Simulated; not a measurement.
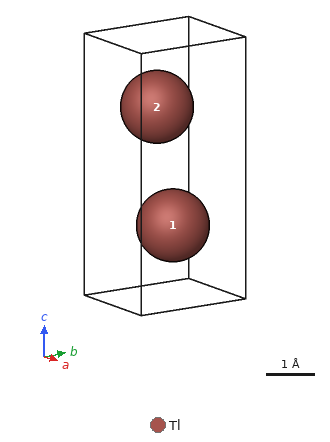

*The input geometry (spheres-only view of the cell of the calculation, seen slightly off an axis; atoms are numbered from 1 in the order of the input).*

**Tl: field-gradient calculation**

System: Tl (2 atoms in the cell).
Method: DFT, LDA, PAW with the program's default frozen-core files, scalar-relativistic, no spin polarisation.

The structure derives from an entry of the Crystallography Open Database. It belongs to a series of runs on one base structure; here: zz strain of +1 %, PAW files. Figures and captions count atoms from 1; the log counts them from 0 in places.

Input file
```yaml
crystal:
  lattice:
    - [3.4559983565, 0.0, 0.0]
    - [-1.7279991783, 2.9929823722, 0.0]
    - [0.0, 0.0, 5.58025]
  atoms:
    - { symbol: Tl, position: [0.3333333333, 0.6666666667, 0.25] }
    - { symbol: Tl, position: [0.6666666667, 0.3333333333, 0.75] }
kpoints:
  mp_grid: { grid: [11, 11, 6] }
scf:
  occupations: { method: fermi_dirac, width: 0.05 }
hamiltonian:
  xc: lda
  pseudopotentials: { kind: paw }
output:
  forces: true
  stress: true
  eigenvalues: true
  efg: { contact_densities: true }
  write_density: true
  write_potential: true
  elf: true
  volumetric_format: npy
```

Hardware: 1 thread of Intel Xeon (Granite Rapids), 64 GiB of memory available, shared host.

Launched with:
```bash
dft run input.yaml --threads 1 --pin off --max-ram 3072MiB --backend cpu --events-out ev --progress --plain --runs-dir out
```

What the program printed
```
Tl: output.efg is read without spin–orbit coupling, which moves field gradients at and beside such atoms by some per cent and up to a factor of two; PAW files take it under magnetization.noncollinear and magnetization.spin_orbit
Engine: dft, x86_64-unknown-linux-gnu
Pseudopotentials: kind: paw
Pseudopotential: Tl, paw, valence charge 13, recommended cutoff 420 eV (normal), Tl.paw
Functional definition: SPW92
  exchange = slater_x
  correlation = pw_c
Crystal: 2 atoms, lattice volume = 57.721 Å³
Basis set: ecut = 420 eV, 1105 PW (Γ)
Bands: 17, of which v1, the nominal top of the filled ones, is band 13 counted from 1 (12 counted from 0)
Symmetry: 24 space group operations
Space group: P63/mmc (ITA 194), of the structure as read, at distance tolerance 3.9e-5 Å
k-points: 64 of 726
Non-local potential: Tl, projectors of the file, l = 0: 2, l = 1: 2, l = 2: 2, l = 3: 1
PAW form: soft (Blöchl's): semilocal exchange-correlation on the pseudo side does not see the compensation charge
PAW frozen core: Tl, regenerated for the run's functional, and the local potential with it (the file was generated under x = pbe(κ = 0.804, μ = 0.2195149727645171), c = pbe(β = 0.06672455060314922))
PAW one-centre angular grid: Tl, 590 points (default); XC on 64 Gauss nodes
Initial density: superposition of atomic densities (neutral atoms: chi_scale 0, normalization atom), corrected by the library's trained network
Initial wavefunctions: pseudopotential atomic-orbital guess
Functional: x = slater, c = lda
SCF iter   1: F=—  HF=-22293.177237 eV  |F-HF|=—  |Δ(HF+E_count)|=         —  Δρ=4.93e-3  dr2=1.17e-2  ethr=1.77e-3  ⟨swp⟩=6.1  Hψ=5481  notcnv=0
preconditioner: auto → Kerker (q_TF=auto, 2.389 Å⁻¹)  [metal: Δε(μ)=0.076 eV  Ē_g=13.578 eV  σ=0.050 eV  W_gap=0.34  n_scr=22 (ndim 8)  ℏωp=24.9 eV  f_vac=0.000  D(μ)=1.07/eV (n_scr^D=2)]
SCF iter   2: F=—  HF=-22293.171536 eV  |F-HF|=—  |Δ(HF+E_count)|=   5.70e-3  Δρ=1.95e-3  dr2=1.93e-3  ethr=4.50e-5  ⟨swp⟩=2.8  Hψ=2513  notcnv=0
SCF iter   3: F=—  HF=-22293.170787 eV  |F-HF|=—  |Δ(HF+E_count)|=   7.50e-4  Δρ=2.54e-4  dr2=4.20e-5  ethr=7.42e-6  ⟨swp⟩=2.0  Hψ=1757  notcnv=0  defer=1
SCF iter   4: F=—  HF=-22293.170777 eV  |F-HF|=—  |Δ(HF+E_count)|=   9.62e-6  Δρ=8.72e-5  dr2=3.92e-6  ethr=1.62e-7  ⟨swp⟩=2.0  Hψ=1914  notcnv=0  defer=1
SCF iter   5: F=—  HF=-22293.170776 eV  |F-HF|=—  |Δ(HF+E_count)|=   9.98e-7  Δρ=2.88e-5  dr2=4.02e-7  ethr=1.51e-8  ⟨swp⟩=2.0  Hψ=1821  notcnv=0  defer=1
SCF iter   6: F=-22293.170776 eV  HF=-22293.170776 eV  |F-HF|=4.26e-9  |Δ(HF+E_count)|=   8.74e-8  Δρ=4.55e-6  dr2=1.60e-8  ethr=3.85e-10  ⟨swp⟩=7.6  Hψ=6693  notcnv=0
SCF 1 converged in 6 iterations: F = -22293.170776 eV  dr2 = 1.60e-8
  greatest PAW one-centre occupation: 0.962 electrons in one spin orbital (limit 2), on the Tl atom at site 1 (counted from 0), in its partial waves of l = 2
```

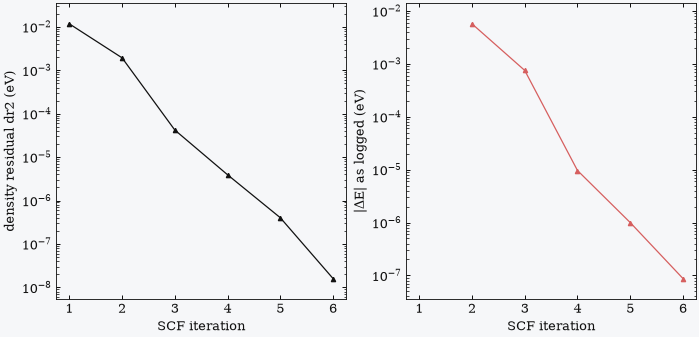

*Convergence of the self-consistent field: density residual dr2 and size of the energy change against the SCF iteration.*

The residual falls at every step.

```
SCF converged after 6 iterations
Free energy (F): -22293.170776 eV
Harris-Foulkes:  -22293.170776 eV  (|F-HF|=4.26e-9)
Internal energy: -22293.162199 eV  (E = F + TS)
E sigma→0 (E₀):  -22293.166488 eV
Entropy (-TS):   -0.008577 eV (-4.288 meV/atom)
Fermi energy:    9.839590 eV
--- Per-component energies (eV) ---
  E_band       = 4.320518
  E_kinetic    = 666.538543
  E_local      = -1764.878494  (includes V_loc(G=0)·N_el)
  E_nonlocal   = 642.664796
  E_hartree    = 647.749446
  E_xc         = -457.671400
  E_vxc        = -285.932322  (∫ρ·V_xc dr)
  E_paw        = -19735.971803  (= ΣΔE_a)
  E_vpaw       = -549.571549  (= ΣTr[D̂ρ^β])
  E_aug_tail   = 0.000065  (compensation charges beyond the density's cutoff)
  E_ewald      = -2291.310231
  E_core_change = -0.283122  (= ΣΔE_core)
  E_smearing   = -0.008577  (= −TS)
  E_closure    = 0.000000  (closes the sum)
  Σ components = -22293.170776   (vs F -22293.170776, Δ=0.00e0)
--- Forces (eV/Å), atoms counted from 1 ---
  atom   1  Tl    -0.00000000    -0.00000000     0.00000000
  atom   2  Tl     0.00000000     0.00000000    -0.00000000
  max |Σ_I F_I| component: 1.85e-17 eV/Å
--- Stress (GPa, compression-positive) ---
       -2.011630      -0.000000       0.000000
       -0.000000      -2.011630       0.000000
        0.000000       0.000000      -2.404273
  P = ⅓ Tr σ = -2.1425 GPa (-21.425 kbar)
--- PAW observables at the nuclei: V_zz in 10²¹ V/m², potentials from the cell's mean, atoms counted from 1 ---
  atom   1  Tl V_zz =    -1.225278   η = 0.0000   by run symmetry: allowed
            electrostatic potential = -17135.366015 V   contact ρ = 15225308.988376 e/Å³
  atom   2  Tl V_zz =    -1.225278   η = 0.0000   by run symmetry: allowed
            electrostatic potential = -17135.366015 V   contact ρ = 15225308.988376 e/Å³
--- Band table (eV; the first three rows and the last of 64) ---
  k-point 0: bands = ["-1.8226", "-1.6049", "-1.5756", "-1.5756", "-1.5247", "-1.5247", "-1.4466", "-1.4466", "-1.1250", "-1.1250", "-0.1353", "4.6204", "7.0450", "17.8492", "17.8492", "19.8903", "19.8903"]
  k-point 1: bands = ["-1.8041", "-1.6103", "-1.5962", "-1.5962", "-1.5391", "-1.5391", "-1.4010", "-1.4010", "-1.1354", "-1.1354", "0.0146", "3.6899", "8.2716", "17.9671", "17.9671", "18.6543", "19.7433"]
  k-point 2: bands = ["-1.7546", "-1.6375", "-1.6132", "-1.6132", "-1.5723", "-1.5723", "-1.3155", "-1.3155", "-1.1701", "-1.1701", "0.4788", "2.3678", "10.4787", "15.8241", "18.3041", "18.3041", "19.3373"]
  k-point 63: bands = ["-1.7452", "-1.7452", "-1.5333", "-1.5333", "-1.4404", "-1.4404", "-1.3147", "-1.3147", "-1.1090", "-1.1090", "5.6499", "5.6499", "8.7807", "8.7807", "10.5695", "10.5695", "17.2035"]
```

File rho_z.tsv
```
# z_ang	rho[e/angstrom^3]
# format = dft-planar-average/11
# lattice	3.455998357	0.000000000	0.000000000
# lattice	-1.727999178	2.992982372	0.000000000
# lattice	0.000000000	0.000000000	5.580250000
# sites	2
# site	81	-0.000000000	1.995321581	1.395062500
# site	81	1.727999178	0.997660791	4.185187500
0.000000	1.025330e-1
0.139506	1.092323e-1
0.279013	1.312373e-1
0.418519	1.735320e-1
0.558025	2.431675e-1
0.697531	3.481563e-1
0.837037	4.904508e-1
0.976544	6.589497e-1
1.116050	8.291577e-1
1.255556	9.623559e-1
1.395063	1.013893e0
1.534569	9.623559e-1
1.674075	8.291577e-1
1.813581	6.589497e-1
1.953088	4.904508e-1
2.092594	3.481563e-1
2.232100	2.431675e-1
2.371606	1.735320e-1
2.511113	1.312373e-1
2.650619	1.092323e-1
2.790125	1.025330e-1
2.929631	1.092323e-1
3.069138	1.312373e-1
3.208644	1.735320e-1
3.348150	2.431675e-1
3.487656	3.481563e-1
3.627163	4.904508e-1
3.766669	6.589497e-1
3.906175	8.291577e-1
4.045681	9.623559e-1
4.185188	1.013893e0
4.324694	9.623559e-1
4.464200	8.291577e-1
4.603706	6.589497e-1
4.743213	4.904508e-1
4.882719	3.481563e-1
5.022225	2.431675e-1
5.161731	1.735320e-1
5.301238	1.312373e-1
5.440744	1.092323e-1
```

File v_z.tsv
```
# z_ang	v_es[eV]	v_tot[eV]
# format = dft-planar-average/11
# xc	lda
# density_cutoff_ev	1680
# datasets	Tl=:simpson_from_first_knot:soft:shift=-2159414
# lattice	3.455998357	0.000000000	0.000000000
# lattice	-1.727999178	2.992982372	0.000000000
# lattice	0.000000000	0.000000000	5.580250000
# sites	2
# site	81	-0.000000000	1.995321581	1.395062500
# site	81	1.727999178	0.997660791	4.185187500
0.000000	1.166027e1	3.849606e0
0.139506	1.147823e1	3.558689e0
0.279013	1.090566e1	2.659703e0
0.418519	9.776811e0	9.946780e-1
0.558025	7.819278e0	-1.681007e0
0.697531	5.236281e0	-5.116659e0
0.837037	2.659847e0	-8.602218e0
0.976544	5.657935e-1	-1.154571e1
1.116050	-8.809335e-1	-1.366211e1
1.255556	-1.699820e0	-1.489415e1
1.395063	-1.960228e0	-1.529148e1
1.534569	-1.699820e0	-1.489415e1
1.674075	-8.809335e-1	-1.366211e1
1.813581	5.657935e-1	-1.154571e1
1.953088	2.659847e0	-8.602218e0
2.092594	5.236281e0	-5.116659e0
2.232100	7.819278e0	-1.681007e0
2.371606	9.776811e0	9.946780e-1
2.511113	1.090566e1	2.659703e0
2.650619	1.147823e1	3.558689e0
2.790125	1.166027e1	3.849606e0
2.929631	1.147823e1	3.558689e0
3.069138	1.090566e1	2.659703e0
3.208644	9.776811e0	9.946780e-1
3.348150	7.819278e0	-1.681007e0
3.487656	5.236281e0	-5.116659e0
3.627163	2.659847e0	-8.602218e0
3.766669	5.657935e-1	-1.154571e1
3.906175	-8.809335e-1	-1.366211e1
4.045681	-1.699820e0	-1.489415e1
4.185188	-1.960228e0	-1.529148e1
4.324694	-1.699820e0	-1.489415e1
4.464200	-8.809335e-1	-1.366211e1
4.603706	5.657935e-1	-1.154571e1
4.743213	2.659847e0	-8.602218e0
4.882719	5.236281e0	-5.116659e0
5.022225	7.819278e0	-1.681007e0
5.161731	9.776811e0	9.946780e-1
5.301238	1.090566e1	2.659703e0
5.440744	1.147823e1	3.558689e0
```

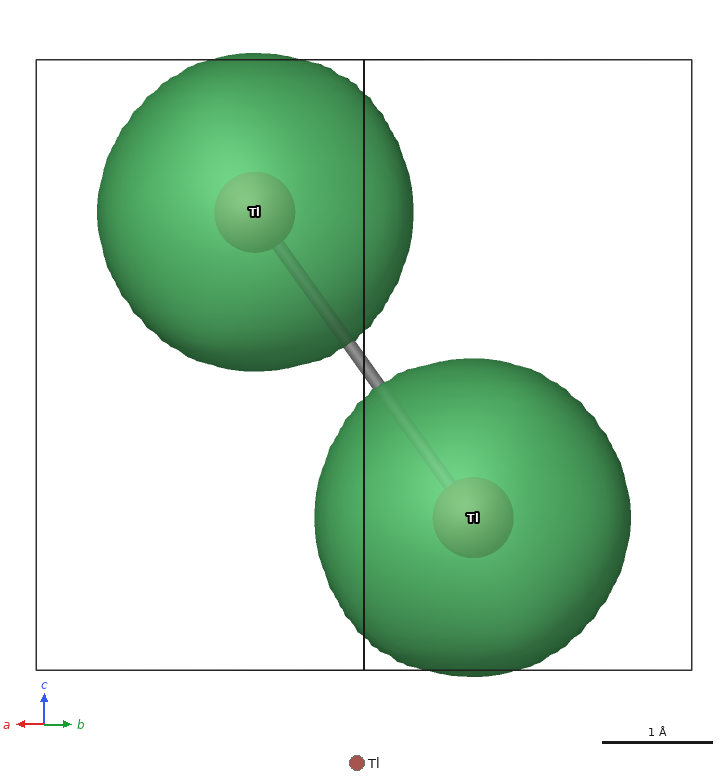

*Isosurface of the valence pseudo-density at 0.15 e/Å³ (green), seen along [110]. Sticks mark near contacts. The outline is the cell set on symmetry axes.*

At this value the density breaks into separate islands; it holds about 90 % of the electrons treated as valence (semicore included). It is pinched off along the Tl–Tl (3.43 Å) contacts. On the grid the lowest density along these lines, outside the cores, is 0.12 e/Å³ (Tl–Tl, 3.43 Å). The fields are those of the smooth PAW valence density.

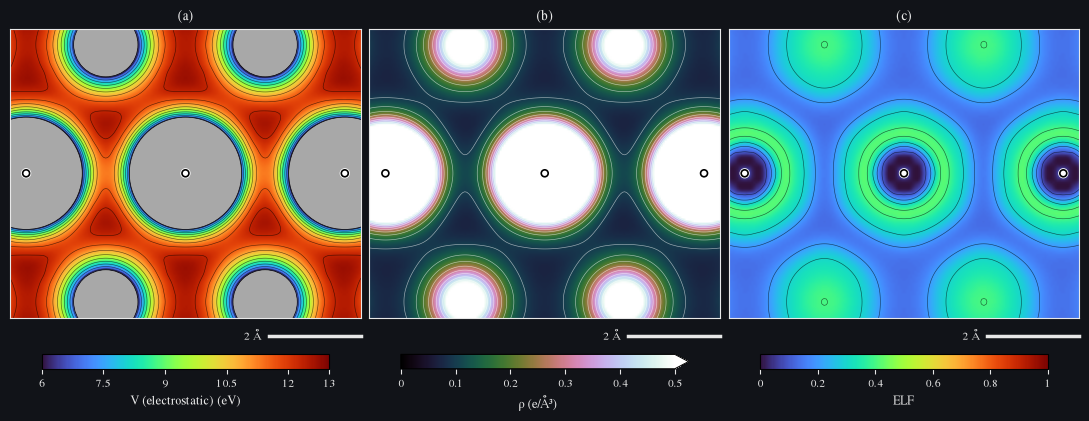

*(a) electrostatic potential energy of an electron; (b) valence pseudo-density; (c) electron localisation function on the (010) plane of the conventional cell. Circles mark the nuclei in the plane (Tl). Grey discs, where drawn, cover atomic cores.*

Tl–Tl (3.46 Å): ρ at the midpoint is about 0.11 e/Å³; the ELF is about 0.15 at the midpoint (no localised pair between them). Away from the nuclei the density in this plane falls to 0.07 e/Å³ at its lowest. Outside the cores the potential energy rises away from the atoms and is highest about 2.1 Å from the nearest atoms; outside the discs it spans about 6 eV, and its zero is arbitrary.

Key numbers

```json
{"quantity": "outcome", "value": "converged"}
{"quantity": "space group (tolerance 0.01 Å)", "value": "P6₃/mmc (194)"}
{"quantity": "electrons treated", "value": "26"}
{"quantity": "free energy", "value": "−22293.1708 eV"}
{"quantity": "Fermi energy", "value": "9.840 eV"}
{"quantity": "pressure", "value": "−2.14 GPa"}
{"quantity": "field gradient V_zz (10²¹ V/m²)", "value": "Tl −1.23, Tl −1.23"}
{"quantity": "largest force (length of the vector)", "value": "under 0.001 eV/Å"}
{"quantity": "wall time", "value": "2.6 s"}
{"quantity": "peak memory", "value": "0.41 GiB"}
```

Remarks

The program warns: the field gradients leave out spin–orbit coupling. Spin–orbit coupling is left out, which matters for Tl.
